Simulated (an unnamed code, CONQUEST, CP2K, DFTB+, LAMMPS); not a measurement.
## K+ triflate in ethylene carbonate and vinylene carbonate and ethyl methyl carbonate at 300 K (117 atoms) in CONQUEST

Aim: run K+ triflate in ethylene carbonate and vinylene carbonate and ethyl methyl carbonate at 300 K (117 atoms) in CONQUEST and see how near its forces come to a plane-wave reference.

Calculated with CONQUEST 1.3; the method is named at each step.

## (1) The starting structure

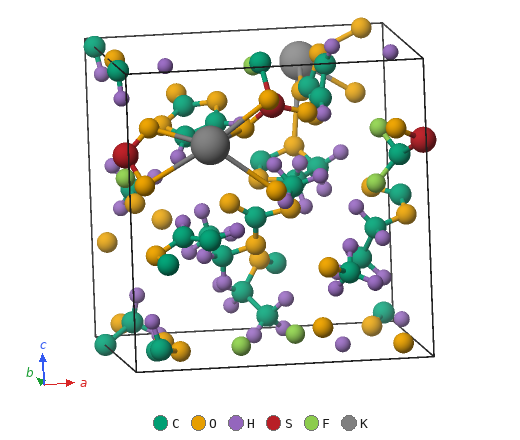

The cell as given, slightly off an axis (carbon teal, oxygen orange, hydrogen purple, sulfur red, fluorine green, potassium grey). Bonds to atoms that aren't drawn are left out. Some periodic images of atoms are drawn too.

The cell holds 117 atoms: 32 C, 33 O, 42 H, 2 S, 6 F and 2 K. Its edges and angles: a = 11.378 Å, b = 11.378 Å, c = 11.378 Å, α = 90.0°, β = 90.0°, γ = 90.0°. 3 ethylene carbonate, 3 vinylene carbonate, 3 ethyl methyl carbonate, 2 K+, 2 triflate placed at random, at 1.36 g/cm³; overlaps pushed apart, then 10 ps at 550 K with Joung-Cheatham ions (J. Phys. Chem. B 112, 9020 (2008)); MMFF94 bonds, angles, torsions, charges and radii (Halgren, J. Comput. Chem. 17, 490 (1996)) in harmonic and 12-6 forms; charges of ions scaled by 0.8. Snapshot after 30 ps at 300 K and fixed volume.

The yardstick, on the same geometry:

| Property | Result |
| --- | --- |
| method | Kohn-Sham DFT, PBE, PAW, plane waves (unnamed code); cutoff 420 eV, Γ point, fermi-dirac smearing of 0.05 eV; PAW set soft_2 |
| r.m.s. force component | 1.235 eV/Å |
| longest force | 6.466 eV/Å |
| pressure | 2.536 GPa |
| gap (highest filled to lowest empty level) | 3.824 eV |
| SCF cycles | 11 |
| time | 31 s on 4 threads of Intel Xeon Platinum 8259CL at 2.50GHz (Skylake/Cascade Lake), shared host |
| CPU time | 73 s |

## (2) PBE, grid 120 Ha

Method: Kohn-Sham DFT, PBE, norm-conserving pseudopotentials, pseudo-atomic orbitals (double zeta with polarisation), diagonalisation.

The .ion files beside the input carry potential, basis and functional.

Conquest_input reads:

```
IO.Title cell
IO.Coordinates coords.dat
IO.FractionalAtomicCoords T
IO.Iprint 1
General.NumberOfSpecies 6
AtomMove.TypeOfRun static
AtomMove.CalcStress T
Grid.GridCutoff 120
DM.SolutionMethod diagon
SC.MaxIters 100
SC.LinearMixingFactor 0.3
minE.SCTolerance 1e-06
Diag.kT 0.001837
Diag.MPMesh T
Diag.GammaCentred T
Diag.MPMeshX 1
Diag.MPMeshY 1
Diag.MPMeshZ 1
%block ChemicalSpeciesLabel
1 12.011 C
2 15.999 O
3 1.008 H
4 32.060 S
5 18.998 F
6 39.098 K
%endblock
```

coords.dat reads:

```
21.502116 0.000000 0.000000
0.000000 21.502116 0.000000
0.000000 0.000000 21.502116
117
0.34798 0.65216 0.36000 1 T T T
0.37363 0.53522 0.30616 1 T T T
0.48269 0.50279 0.34222 2 T T T
0.47664 0.43428 0.44310 1 T T T
0.38753 0.40620 0.49787 2 T T T
0.58998 0.40223 0.47102 2 T T T
0.58824 0.31008 0.55573 1 T T T
0.42794 0.70866 0.35764 3 T T T
0.32377 0.63640 0.44785 3 T T T
0.28389 0.69757 0.30544 3 T T T
0.37931 0.55828 0.21405 3 T T T
0.30461 0.47130 0.31754 3 T T T
0.55091 0.23101 0.51732 3 T T T
0.53192 0.33495 0.62829 3 T T T
0.68037 0.29553 0.58824 3 T T T
0.83354 0.49720 0.28129 1 T T T
0.87640 0.43016 0.38762 1 T T T
0.98638 0.46844 0.42226 2 T T T
0.98404 0.57801 0.47584 1 T T T
0.89495 0.63151 0.49961 2 T T T
0.09798 0.61976 0.48700 2 T T T
0.10340 0.73838 0.52212 1 T T T
0.90431 0.48073 0.21322 3 T T T
0.81868 0.58719 0.29515 3 T T T
0.75026 0.47114 0.24021 3 T T T
0.88781 0.34198 0.36276 3 T T T
0.81586 0.44145 0.45910 3 T T T
0.07318 0.79214 0.45188 3 T T T
0.18770 0.76645 0.55448 3 T T T
0.04396 0.74701 0.60155 3 T T T
0.54590 0.75496 0.07109 1 T T T
0.47729 0.84446 0.14375 1 T T T
0.54443 0.88871 0.24422 2 T T T
0.61125 0.98760 0.21625 1 T T T
0.63387 0.02120 0.11445 2 T T T
0.66228 0.03218 0.31346 2 T T T
0.74401 0.12199 0.28171 1 T T T
0.60368 0.70207 0.13101 3 T T T
0.60597 0.80993 0.01914 3 T T T
0.49251 0.70364 0.01427 3 T T T
0.39780 0.79995 0.17754 3 T T T
0.44791 0.92007 0.09107 3 T T T
0.75562 0.17432 0.36329 3 T T T
0.70369 0.18716 0.22155 3 T T T
0.82358 0.08457 0.24655 3 T T T
0.90965 0.07682 0.04144 2 T T T
0.96730 0.98390 0.03204 1 T T T
0.08321 0.97293 0.04239 2 T T T
0.10594 0.85030 0.06081 1 T T T
0.00503 0.79325 0.99710 1 T T T
0.91226 0.87975 0.00213 2 T T T
0.12110 0.82329 0.15368 3 T T T
0.19100 0.82797 0.01760 3 T T T
0.02261 0.77111 0.90716 3 T T T
0.99094 0.71236 0.04127 3 T T T
0.17126 0.56782 0.02348 2 T T T
[... 57 atom lines left out ...]
0.85149 0.18603 0.56792 5 T T T
0.02304 0.27270 0.61697 5 T T T
0.71339 0.97978 0.89040 6 T T T
0.27750 0.01342 0.74538 6 T T T
```

Command:

```bash
> OMP_NUM_THREADS=1 mpirun -np 4 Conquest > output.txt
```

Numbers of over 12 decimals in the logs are rounded to 6 here.

Conquest_out:

```text
      Simulation cell dimensions:    21.5021 a0 x    21.5021 a0 x    21.5021 a0
        This calculation includes non-local pseudopotentials,
         with a maximum core radius of     11.52907648
    Job title: cell
    Job to be run: static calculation
    Ground state search:
      Support functions represented with PAO basis
      1:1 PAO to SF mapping
      Non-spin-polarised electrons
      Solving for the K matrix using diagonalisation
      Using Fermi-Dirac smearing
    Integration grid size:    108 x  108 x  108
    Integration grid spacing:  0.199 a0 x 0.199 a0 x 0.199 a0
    Number of species:  6
    --------------------------------------------------------
    |   #  mass (au)  Charge (e)  SF Rad (a0)  NSF  Label  |
    --------------------------------------------------------
    |   1     12.011       4.000        6.570   13  C      |
    |   2     15.999       6.000        5.176   13  O      |
    |   3      1.008       1.000        6.968    5  H      |
    |   4     32.060       6.000        6.371   13  S      |
    |   5     18.998       7.000        4.778   13  F      |
    |   6     39.098       9.000       11.747   14  K      |
    --------------------------------------------------------
          SCF tolerance:                 0.00000100
          SCF iterations:               100
    The calculation will be performed on     4 processes
    The calculation will be performed on     1 thread
    Using the default matrix multiplication kernel
    The functional used will be GGA PBE96
    set_atom_dens: In set_atomic_density, electrons :     440.000000000000
    PulayMixSC: Starting Pulay mixing, A_up =  0.300 A_dn =  0.300
    PulayMixSC: Spin non-polarised calculation.
          Harris-Foulkes Energy            :      -993.718369 Ha
    PulayMixSC: Pulay iteration     1 residual:              0.25556E-02
          Harris-Foulkes Energy            :      -992.275622 Ha
    PulayMixSC: Pulay iteration     2 residual:              0.13172E-02
          Harris-Foulkes Energy            :      -992.056931 Ha
    PulayMixSC: Pulay iteration     3 residual:              0.73262E-03
          Harris-Foulkes Energy            :      -991.998645 Ha
    PulayMixSC: Pulay iteration     4 residual:              0.21129E-03
          Harris-Foulkes Energy            :      -991.995700 Ha
    PulayMixSC: Pulay iteration     5 residual:              0.67202E-04
          Harris-Foulkes Energy            :      -991.995030 Ha
    PulayMixSC: Pulay iteration     6 residual:              0.24404E-04
          Harris-Foulkes Energy            :      -991.994956 Ha
    PulayMixSC: Pulay iteration     7 residual:              0.92486E-05
          Harris-Foulkes Energy            :      -991.994948 Ha
    PulayMixSC: Pulay iteration     8 residual:              0.34160E-05
          Harris-Foulkes Energy            :      -991.994946 Ha
    PulayMixSC: Pulay iteration     9 residual:              0.13034E-05
          Harris-Foulkes Energy            :      -991.994946 Ha
    PulayMixSC: Pulay iteration    10 residual:              0.43620E-06
    PulayMixSC: Reached SCF tolerance of  0.43620E-06 after     10 iterations
      | Number of electrons      =       440.000158
      |* Harris-Foulkes energy   =      -991.994946 Ha
      |* DFT total energy        =      -991.994946 Ha
    force: Forces on atoms (Ha/a0)
    force:  Atom   X              Y              Z
    force:     1   0.0128063346   0.0118713505  -0.0188359018
    force:     2  -0.0280750013   0.0503547651  -0.0321713383
    force:     3   0.0446419701  -0.0533197992   0.0427272429
    force:     4   0.0208736147   0.0055042074  -0.0094301551
    force:     5   0.0099270910   0.0028085076  -0.0119547689
    force:     6  -0.0190241145   0.0123615056  -0.0152085750
    force:     7   0.0235370936  -0.0015169208   0.0148742018
    force:     8  -0.0004596755  -0.0035580886   0.0015709291
    force:     9  -0.0173197072   0.0054934548   0.0406567708
    force:    10  -0.0188235341   0.0081055352   0.0020581197
    force:    11   0.0053829884  -0.0116848729  -0.0268598481
    force:    12  -0.0122872938  -0.0169483112   0.0059747149
    force:    13  -0.0016346033  -0.0157137947  -0.0051671721
    force:    14  -0.0079451620   0.0014026207   0.0150225721
    force:    15  -0.0105397449   0.0009667453  -0.0078858437
    force:    16   0.0217024033  -0.0349398283  -0.0309653180
    force:    17  -0.0376268051   0.0245616371  -0.0143095601
    force:    18   0.0509530626   0.0348622809   0.0241793891
    force:    19   0.0284831614  -0.0075529884  -0.0197146282
    force:    20  -0.0105751197   0.0073317803   0.0097548725
    force:    21  -0.0097011993  -0.0397556105  -0.0091685671
    force:    22  -0.0355700474  -0.0009658281   0.0460588995
    force:    23  -0.0095530121   0.0115548883   0.0013147347
    force:    24   0.0035168531   0.0454273947   0.0100019949
[...]
force:   110   0.0225068920  -0.0256660614  -0.0571417742
    force:   111   0.0024801150   0.0114863297  -0.0068594058
    force:   112  -0.0188967744  -0.0001324488  -0.0137186265
    force:   113  -0.0046632439   0.0028665890   0.0065294428
    force:   114   0.0272777784  -0.0021042437   0.0186973547
    force:   115  -0.0004892682  -0.0016118431  -0.0057468794
    force:   116   0.0005975066  -0.0002578080   0.0027422096
    force:   117   0.0137531120  -0.0049704936  -0.0043342022
    force: Maximum force :        0.12324427(Ha/a0) on atom        70 in y direction
    force: Force Residual:        0.04314058 Ha/a0
    force: Total stress:         -4.35420052    -6.13075748    -3.05843730 GPa
    force: Average pressure:      4.51446510 GPa
    get_E_and_F: Change in energy during last step of electronic optimisation:  0.22966E-06
```

Banners, paths, timers and routine set-up lines are dropped from the logs unmarked, and long logs keep their key lines alone; longer cuts are marked.

Against the reference:

| Property | Result |
| --- | --- |
| r.m.s. force component | 1.281 eV/Å |
| r.m.s. difference of force components | 320.1 meV/Å |
| longest difference of force vectors | 1180 meV/Å |
| force difference over r.m.s. force | 25.92 % |
| slope of forces against the reference's | 1.004 |
| correlation of force components | 0.9683 |
| gap (highest filled to lowest empty level) | 3.793 eV |
| gap difference | -0.0304 eV |
| pressure | 4.514 GPa |
| pressure difference | 1.979 GPa |

This run lies far from the reference in forces at the same functional.

Length of the force difference by element (eV/Å):

| element | atoms | mean | most |
| --- | --- | --- | --- |
| C | 32 | 0.48 | 0.98 |
| F | 6 | 0.46 | 0.53 |
| H | 42 | 0.49 | 0.64 |
| K | 2 | 0.053 | 0.066 |
| O | 33 | 0.62 | 1.2 |
| S | 2 | 0.60 | 0.60 |

Levels nearest the highest filled one (eV from it): -1.16, -1.05, -1.02, -0.98, -0.89, -0.85, -0.76, -0.56, -0.42, -0.19, -0.17, 0.00, 3.79, 4.64, 4.78, 4.87, 4.99, 5.02, 5.05, 5.09, 5.13, 5.24, 5.34, 5.42.

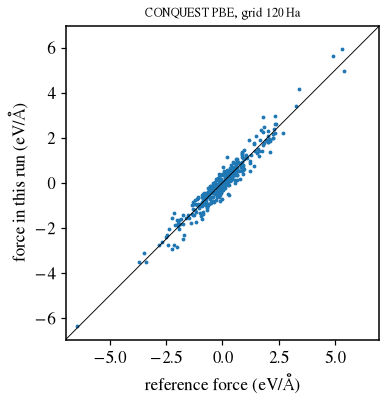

Force components against those of the reference; the line marks equality.

A closer look about O111, picked at random: 9 atoms, nearest first, numbered in the order of the input, with positions taken from that point.

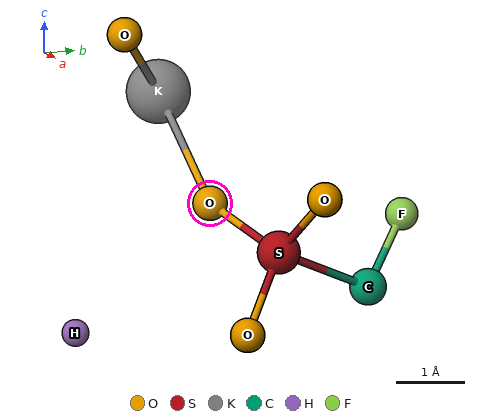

The atoms of the table, within 3.0 Å (arrows a, b, c point along x, y, z); some may hide others; the central atom is ringed.

| atom | x | y | z | distance (Å) | Fx | Fy | Fz (eV/Å) |
| --- | --- | --- | --- | --- | --- | --- | --- |
| O111 | 0.00 | 0.00 | 0.00 | 0.00 | 0.13 | 0.59 | -0.35 |
| S109 | 1.12 | 0.75 | -0.59 | 1.48 | -2.76 | -0.87 | 0.17 |
| O110 | 1.73 | 0.11 | -1.71 | 2.43 | 1.16 | -1.32 | -2.94 |
| O108 | 2.11 | 1.19 | 0.34 | 2.45 | 1.31 | 1.75 | 2.46 |
| K116 | -2.13 | -0.22 | 1.35 | 2.53 | 0.03 | -0.01 | 0.14 |
| C112 | 0.40 | 2.32 | -1.29 | 2.69 | -0.97 | -0.01 | -0.71 |
| H72 | -0.88 | -1.83 | -2.01 | 2.86 | 0.14 | 0.13 | -0.10 |
| O51 | 0.14 | -1.35 | 2.62 | 2.95 | 0.54 | 0.06 | 0.81 |
| F113 | -0.24 | 3.01 | -0.33 | 3.04 | -0.24 | 0.15 | 0.34 |

Forces lie 26 % from the reference's.

## (3) What came out

| Quantity | Value |
| --- | --- |
| force difference from the reference | CONQUEST PBE, grid 120 Ha, 26 % |

The PBE run in local orbitals differs by 26 % (CONQUEST PBE, grid 120 Ha); basis, grid and potentials can all enter. At the same functional, the gap of CONQUEST PBE, grid 120 Ha lies 0.03 eV below the reference's 3.82 eV. In pressure, CONQUEST PBE, grid 120 Ha misses by +2.0 GPa, at the same functional. The network of contacts between molecules at the start is that of the classical potential that made the cell, and needn't be the one that DFT or experiment would give. The reference's PBE has no dispersion term, which matters for the binding between molecules or layers. The density was typed from a rule of thumb and may lie off the real one at this temperature. The electronic-structure runs sample only Γ, in a cell whose shortest periodic width is 11 Å.

[Also dropped from logs without a mark: logging warnings of Python, and SIESTA's first energy breakdown and zero terms.]

[Logs are printed without paths, hosts, clocks, repeated set-up lines and the standing remarks that a program may print on its own settings, such as how far it seeks lower states.]

[Hosts, paths, dates, database ids (printed as entryN), source tags and the programs' standing remarks are cut or masked in the printed files.]

[The MMFF94 radii named for the starting cell were scaled by 0.96; in molecules described by MMFF94, hydrogen bound to N, O or S took a small fixed 12-6 site in their place.]
